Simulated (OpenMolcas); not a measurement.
**Pt³⁺ among point charges: CASSCF and CASPT2 levels and susceptibility**

Aim: the splitting of the states of Pt³⁺ in the field of 5 point charges, its lowest levels with spin-orbit coupling and its magnetic susceptibility.

Method: state-averaged CASSCF and CASPT2, spin-orbit coupling by RASSI with atomic mean-field integrals. Code: OpenMolcas 26.06.

## (1) The atom as given

* Species: Pt³⁺ (platinum, Z = 78, 75 electrons)
* Basis: ANO-RCC-VTZP [8s7p5d3f1g], 84 functions
* Scalar Hamiltonian: DKH2, point nucleus
* Inactive shells: 1s 2s 2p 3s 3p 3d 4s 4p 4d 4f 5s 5p
* Active space: 7 electrons in 5 orbitals (5d)
* Some configurations of this space: 5d⁷
* Orbitals: optimised for each spin and parity, averaged over all roots

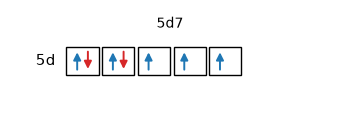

The shells outside the core, filled by Hund's rule for the drawing.

The ion sits among 5 point charges of -1.5 e arranged as a square pyramid (C4v), 1.92 Å from the ion, with the axial distance 2.285 Å.

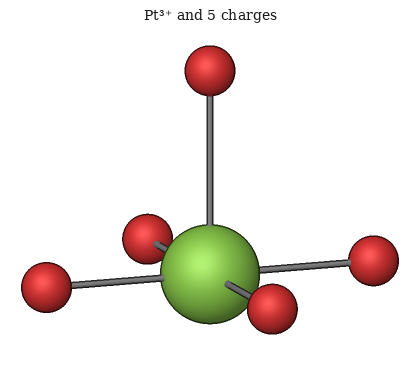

The ion and the point charges (red).

The work runs as a chain of OpenMolcas steps in one folder; each step below is one input file. Labels, J, g values, rates, χT and fits are worked out afterwards by a script from the matrices that RASSI stores.

## (2) Basis and integrals

a.inp

```
&GATEWAY
Coord
1

Pt 0.0 0.0 0.0
Basis=ANO-RCC-VTZP
Group=NoSym
NoMove
AngMom=0.0 0.0 0.0
AMFI
XField
5 Angstrom 0
1.920000 0.000000 0.000000 -1.500000
0.000000 1.920000 0.000000 -1.500000
-1.920000 0.000000 0.000000 -1.500000
0.000000 -1.920000 0.000000 -1.500000
0.000000 0.000000 2.284800 -1.500000
&SEWARD
```

On the command line:

```sh
> OMP_NUM_THREADS=1 MOLCAS_MEM=1689 MOLCAS_PROJECT=a pymolcas a.inp > a.log
```

Log:

```text
Basis set label: PT.ANO-RCC...8S7P5D3F1G.

      Electronic valence basis set:
      ------------------
      Associated Effective Charge  78.000000 au
      Associated Actual Charge     78.000000 au
      Nuclear Model: Point charge

      Shell  nPrim  nBasis  Cartesian Spherical Contaminant
         s      24       8        X
         p      21       7        X
         d      15       5                 X
         f      11       3                 X
         g       4       1                 X
                  Relativistic Douglas-Kroll-Hess integrals:
                    - DKH order of Hamiltonian: 2
                    - DKH order of Properties : 0
                  Atomic mean-field integrals
```

## (3) CASSCF: quartets, 10 roots

a.inp

```
&RASSCF
FileOrb=start.orb
Symmetry=1
Spin=4
nActEl=7 0 0
Inactive=34
Ras2=5
CIRoot=10 10 1
SDav=10
CIMx=300
Iter=120 100
PrWF=0.3
OrbListing=Nothing
MaxOrb=0
>>> COPY $Project.JobIph JOB001
```

start.orb holds the contracted functions of the basis, ordered by shell, or the orbitals of the step before.

Log, shortened:

```text
[...]
      Number of active orbitals                  5
[...]
      Spin quantum number                      1.5
[...]
      Active orbitals                            5
[...]
      Number of CSFs                            10
      Number of root(s) required                10
[...]
      Convergence after 11 iterations
[...]
      Natural orbitals and occupation numbers for root  1
      sym 1:   1.030270   1.969730   1.000000   1.969730   1.030270
      Natural orbitals and occupation numbers for root  2
      sym 1:   1.000000   1.116154   1.883846   1.883846   1.116154
      Natural orbitals and occupation numbers for root  3
      sym 1:   1.000000   1.883846   1.883846   1.116154   1.116154
::    RASSCF root number  1 Total energy: -18400.04712725
::    RASSCF root number  2 Total energy: -18400.04264309
::    RASSCF root number  3 Total energy: -18400.04264309
[...]
::    RASSCF root number  7 Total energy: -18399.99145462
::    RASSCF root number  8 Total energy: -18399.95970684
::    RASSCF root number  9 Total energy: -18399.95970684
::    RASSCF root number 10 Total energy: -18399.90091720
```

## (4) Reference wave functions, doublets, 40 roots

a.inp

```
&RASSCF
FileOrb=start.orb
Symmetry=1
Spin=2
nActEl=7 0 0
Inactive=34
Ras2=5
CIRoot=40 40 1
SDav=40
CIMx=300
Iter=120 100
PrWF=0.3
OrbListing=Nothing
MaxOrb=0
>>> COPY $Project.JobIph JOB002
```

Log, shortened:

```text
[...]
      Number of active orbitals                  5
[...]
      Spin quantum number                      0.5
[...]
      Active orbitals                            5
[...]
      Number of CSFs                            40
      Number of root(s) required                40
[...]
      Convergence after  7 iterations
[...]
      Natural orbitals and occupation numbers for root  1
      sym 1:   0.106345   1.955562   1.955562   1.026658   1.955874
      Natural orbitals and occupation numbers for root  2
      sym 1:   0.160670   1.090963   1.985243   1.885803   1.877320
      Natural orbitals and occupation numbers for root  3
      sym 1:   0.160670   1.885803   1.090963   1.877320   1.985243
::    RASSCF root number  1 Total energy: -18400.01315853
::    RASSCF root number  2 Total energy: -18399.99990142
::    RASSCF root number  3 Total energy: -18399.99990142
[...]
::    RASSCF root number 27 Total energy: -18399.90331866
::    RASSCF root number 28 Total energy: -18399.89837660
::    RASSCF root number 29 Total energy: -18399.87399663
::    RASSCF root number 30 Total energy: -18399.87399662
```

## (5) State interaction with spin-orbit coupling

a.inp

```
&RASSI
NrOfJobIphs=2 10 40
1 2 3 4 5 6 7 8 9 10
1 2 3 4 5 6 7 8 9 10 11 12 13 14 15 16 17 18 19 20 21 22 23 24 25 26 27
28 29 30 31 32 33 34 35 36 37 38 39 40
IphNames
JOB001
JOB002
EJob
SpinOrbit
DIPRint=1.0
SOCoupling=1000.0
Subsets=2
Property=9
'ANGMOM' 1 'ANGMOM' 2 'ANGMOM' 3 'MLTPL  1' 1 'MLTPL  1' 2 'MLTPL  1' 3
'AMFI' 1 'AMFI' 2 'AMFI' 3
SOProperty=3
'ANGMOM' 1 'ANGMOM' 2 'ANGMOM' 3
```

On the command line:

```sh
> OMP_NUM_THREADS=1 MOLCAS_MEM=1689 MOLCAS_PROJECT=a pymolcas a.inp > a.log
```

Log:

```text
SPIN-FREE ENERGIES:
  (Shifted by EMIN (a.u.) =     -18400.0471272458)

 SF State       Relative EMIN(au)   Rel lowest level(eV)    D:o, cm**(-1)      L_eff

     1             0.0000000000        0.0000000000              0.0000         2.8
     2             0.0044841550        0.1220200746            984.1583         2.8
     3             0.0044841550        0.1220200746            984.1583         2.8
     4             0.0159274753        0.4334086817           3495.6768         3.0
    11             0.0339687134        0.9243357794           7455.2708         3.9
     6             0.0364187045        0.9910034350           7992.9817         2.7
     5             0.0364187045        0.9910034350           7992.9817         2.7
    12             0.0472258222        1.2850800891          10364.8699         4.0
    13             0.0472258222        1.2850800891          10364.8699         4.0
     7             0.0556726235        1.5149292614          12218.7285         2.9
    14             0.0604151566        1.6439801618          13259.5942         4.2
    15             0.0624294621        1.6987922059          13701.6832         3.8
    16             0.0716133562        1.9486986971          15717.3150         2.0
    17             0.0735519508        2.0014505418          16142.7873         4.5
    18             0.0735519508        2.0014505418          16142.7873         4.5
     9             0.0874204010        2.3788302981          19186.5603         1.8
     8             0.0874204010        2.3788302981          19186.5603         1.8
    19             0.0905127743        2.4629780608          19865.2578         3.6
    20             0.0940106362        2.5581597339          20632.9497         4.1
    21             0.0948831060        2.5819008462          20824.4347         3.2
    22             0.0948831060        2.5819008462          20824.4347         3.2
    23             0.1011423759        2.7522242556          22198.1857         4.2
    24             0.1011423759        2.7522242556          22198.1857         4.2
    25             0.1044788336        2.8430138962          22930.4535         4.6
    26             0.1045061939        2.8437584060          22936.4584         4.3
    27             0.1113148783        3.0290321486          24430.7919         2.8
    28             0.1131521435        3.0790266809          24834.0250         3.5
    29             0.1188947509        3.2352909883          26094.3816         3.6
    30             0.1188947509        3.2352909883          26094.3816         3.6
    31             0.1269695146        3.4550165028          27866.5874         2.9
    32             0.1269695150        3.4550165152          27866.5875         2.9
    33             0.1371268097        3.7314105839          30095.8560         3.9
    34             0.1396536325        3.8001689344          30650.4295         3.1
    35             0.1422204614        3.8700159072          31213.7833         4.3
    36             0.1438085848        3.9132309458          31562.3361         4.1
    37             0.1438085848        3.9132309458          31562.3361         4.1
    10             0.1462100481        3.9785780907          32089.3964         1.2
    38             0.1487506449        4.0477112530          32646.9930         4.5
    39             0.1731306207        4.7111241897          37997.7791         3.2
    40             0.1731306207        4.7111241897          37997.7791         3.2
Eigenvalues of complex Hamiltonian:
   -----------------------------------
  (Shifted by EMIN (a.u.) =     -18400.0471272458)

 SO State       Relative EMIN(au)   Rel lowest level(eV)    D:o, cm**(-1)     J-value

     1            -0.0407077280        0.0000000000              0.0000         4.2
     2            -0.0407077280        0.0000000000              0.0000         4.2
     3            -0.0370886008        0.0984814678            794.3066         4.0
     4            -0.0370886008        0.0984814678            794.3066         4.0
     5            -0.0287261466        0.3260354380           2629.6532         3.5
     6            -0.0287261466        0.3260354380           2629.6532         3.5
     7            -0.0229157471        0.4841444638           3904.8884         2.6
     8            -0.0229157471        0.4841444638           3904.8884         2.6
     9            -0.0185306206        0.6034698343           4867.3125         2.5
    10            -0.0185306206        0.6034698343           4867.3125         2.5
    11            -0.0044821728        0.9857475747           7950.5904         2.2
    12            -0.0044821728        0.9857475747           7950.5904         2.2
    13             0.0022163563        1.1680238372           9420.7476         2.6
    14             0.0022163563        1.1680238372           9420.7476         2.6
    15             0.0083336173        1.3344829883          10763.3312         2.6
    16             0.0083336173        1.3344829883          10763.3312         2.6
    17             0.0093972119        1.3634248715          10996.7632         1.9
    18             0.0093972119        1.3634248715          10996.7632         1.9
    19             0.0262114870        1.8209646056          14687.0700         1.8
    20             0.0262114870        1.8209646056          14687.0700         1.8
    21             0.0324880419        1.9917583657          16064.6146         2.9
    22             0.0324880419        1.9917583657          16064.6146         2.9
    23             0.0348165484        2.0551202544          16575.6627         2.7
    24             0.0348165484        2.0551202544          16575.6627         2.7
    25             0.0373754347        2.1247510999          17137.2734         1.4
    26             0.0373754347        2.1247510999          17137.2734         1.4
    27             0.0417201438        2.2429766555          18090.8268         1.9
    28             0.0417201438        2.2429766555          18090.8268         1.9
    29             0.0421690584        2.2551922461          18189.3521         2.5
    30             0.0421690584        2.2551922461          18189.3521         2.5
    31             0.0475734885        2.4022542788          19375.4874         2.9
    32             0.0475734885        2.4022542788          19375.4874         2.9
    33             0.0495121310        2.4550074306          19800.9703         2.3
    34             0.0495121310        2.4550074306          19800.9703         2.3
    35             0.0542620562        2.5842594791          20843.4584         2.3
    36             0.0542620562        2.5842594791          20843.4584         2.3
    37             0.0589314261        2.7113195077          21868.2666         2.5
    38             0.0589314261        2.7113195077          21868.2666         2.5
    39             0.0644524458        2.8615541068          23079.9904         3.1
    40             0.0644524458        2.8615541068          23079.9904         3.1
    41             0.0726263765        3.0839780912          24873.9608         2.9
Weights of the five most important spin-orbit-free states for each spin-orbit state.

 SO State  Total energy (au)           Spin-free states, spin, and weights
 -------------------------------------------------------------------------------------------------------
    1        -0.040708       1 1.5  0.5095    2 1.5  0.1621    3 1.5  0.1621   11 0.5  0.0536   20 0.5  0.0199
    2        -0.040708       1 1.5  0.5095    2 1.5  0.1621    3 1.5  0.1621   11 0.5  0.0536   20 0.5  0.0199
    3        -0.037089       3 1.5  0.2711    2 1.5  0.2711    1 1.5  0.2261    4 1.5  0.0933   12 0.5  0.0213
    4        -0.037089       3 1.5  0.2711    2 1.5  0.2711    1 1.5  0.2261    4 1.5  0.0933   12 0.5  0.0213
    5        -0.028726       3 1.5  0.2698    2 1.5  0.2698    4 1.5  0.1804    7 1.5  0.0657   15 0.5  0.0538
    6        -0.028726       3 1.5  0.2698    2 1.5  0.2698    4 1.5  0.1804    7 1.5  0.0657   15 0.5  0.0538
    7        -0.022916       4 1.5  0.2345   11 0.5  0.1780    5 1.5  0.1329    6 1.5  0.1329    2 1.5  0.0584
    8        -0.022916       4 1.5  0.2345   11 0.5  0.1780    5 1.5  0.1329    6 1.5  0.1329    2 1.5  0.0584
    9        -0.018531       4 1.5  0.2019    6 1.5  0.1663    5 1.5  0.1663    2 1.5  0.0981    3 1.5  0.0981
   10        -0.018531       4 1.5  0.2019    6 1.5  0.1663    5 1.5  0.1663    2 1.5  0.0981    3 1.5  0.0981
   11        -0.004482       1 1.5  0.5180   12 0.5  0.0774   13 0.5  0.0774   21 0.5  0.0576   22 0.5  0.0576
   12        -0.004482       1 1.5  0.5180   12 0.5  0.0774   13 0.5  0.0774   21 0.5  0.0576   22 0.5  0.0576
```

Time for these steps: 23 s (1 thread of Arm Neoverse N1, shared host).

States without spin-orbit coupling:

| state | degeneracy | E (cm-1) | free-ion L (%) |
| --- | --- | --- | --- |
| quartet | 1 | 0 | F (91) |
| quartet | 2 | 984 | F (88) |
| quartet | 1 | 3496 | F (100) |
| doublet | 1 | 7455 | G (50) |
| quartet | 2 | 7993 | F (80) |
| doublet | 2 | 10365 | H (44) |
| quartet | 1 | 12219 | F (100) |
| doublet | 1 | 13260 | G (68) |
| doublet | 1 | 13702 | G (49) |
| doublet | 1 | 15717 | P (76) |
| doublet | 2 | 16143 | H (56) |
| quartet | 2 | 19187 | P (68) |
| doublet | 1 | 19865 | G (57) |
| doublet | 1 | 20633 | G (85) |
| doublet | 2 | 20824 | P (25) |
| doublet | 2 | 22198 | G (64) |
| doublet | 1 | 22930 | H (72) |
| doublet | 1 | 22936 | H (52) |
| doublet | 1 | 24431 | D (51) |
| doublet | 1 | 24834 | D (55) |
| doublet | 2 | 26094 | D (39) |
| doublet | 2 | 27867 | P (45) |
| doublet | 1 | 30096 | G (54) |
| doublet | 1 | 30650 | D (65) |

With spin-orbit coupling:

```tsv
E (cm-1)	Degeneracy	2S+1	g
0.0	2	4	1.39 6.15 6.15
794.3	2	4	2.31 2.31 3.65
2630	2	4	1.53 1.53 5.98
3905	2	4	0.34 3.68 3.68
4867	2	4	2.53 3.75 3.75
7951	2	4	0.48 0.48 4.76
9421	2	4	2.95 3.51 3.51
10763	2	4	2.77 3.56 3.56
10997	2	4	0.49 0.49 0.65
14687	2	4	1.41 1.41 4.49
16065	2	4	0.47 4.17 4.17
16576	2	2	3.01 3.01 3.24
17137	2	4	2.35 2.35 3.39
18091	2	4	0.02 2.14 2.14
18189	2	2	0.28 2.42 2.42
19375	2	2	0.09 3.36 3.36
19801	2	4	1.18 1.18 2.37
20843	2	2	1.79 2.18 2.18
21868	2	2	1.14 1.14 6.23
23080	2	2	0.81 2.84 2.84
24874	2	2	0.69 1.95 1.95
25149	2	4	0.68 0.68 2.26
25788	2	2	0.74 1.01 1.01
25850	2	4	0.31 0.31 1.40
```

The table of states holds 24 of 37 computed; the rest, higher up, is left out. Principal g values are given for doublets only; a zero marks a field direction without first-order Zeeman splitting.

Powder χT (cm³ K/mol): 2.43 at 2 K, 2.44 at 5 K, 2.46 at 10 K, 2.50 at 20 K, 2.62 at 50 K, 2.81 at 100 K, 3.01 at 150 K, 3.20 at 200 K, 3.37 at 250 K, 3.52 at 300 K.

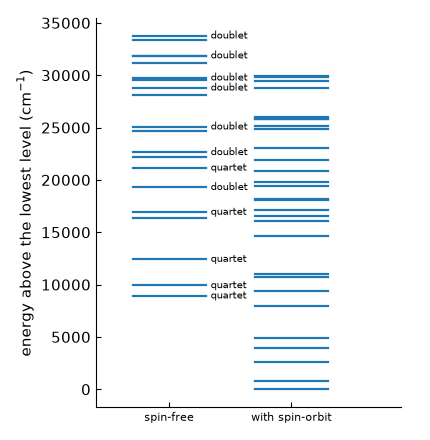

The states in the field without (left) and with (right) spin-orbit coupling.

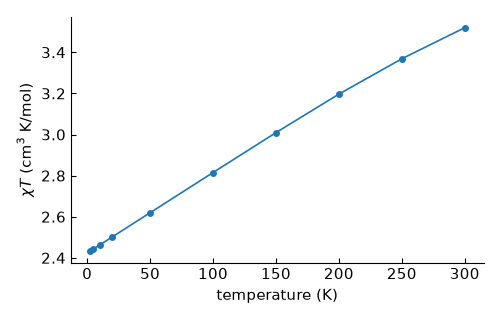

χT against temperature.

Orbitals of the lowest block (energies include the constant potential of the surroundings):

| shell | space | energy (hartree) | mean occupation | ⟨r²⟩ (bohr²) |
| --- | --- | --- | --- | --- |
| 1s | inactive | -2889.5931 | 2.000 | 0.000375 |
| 2s | inactive | -512.9957 | 2.000 | 0.00612 |
| 2p | inactive | -446.7617 | 6.000 | 0.00512 |
| 3s | inactive | -122.4895 | 2.000 | 0.0398 |
| 3p | inactive | -102.7410 | 6.000 | 0.0407 |
| 3d | inactive | -80.2348 | 10.000 | 0.0340 |
| 4s | inactive | -27.1275 | 2.000 | 0.195 |
| 4p | inactive | -20.4987 | 6.000 | 0.220 |
| 4d | inactive | -12.0707 | 10.000 | 0.253 |
| 4f | inactive | -2.7106 | 14.000 | 0.317 |
| 5s | inactive | -3.7351 | 2.000 | 1.04 |
| 5p | inactive | -1.8723 | 6.000 | 1.36 |
| 5d | RAS2 |  | 7.000 | 2.65 |

(Part 1 of 2 ends here.)
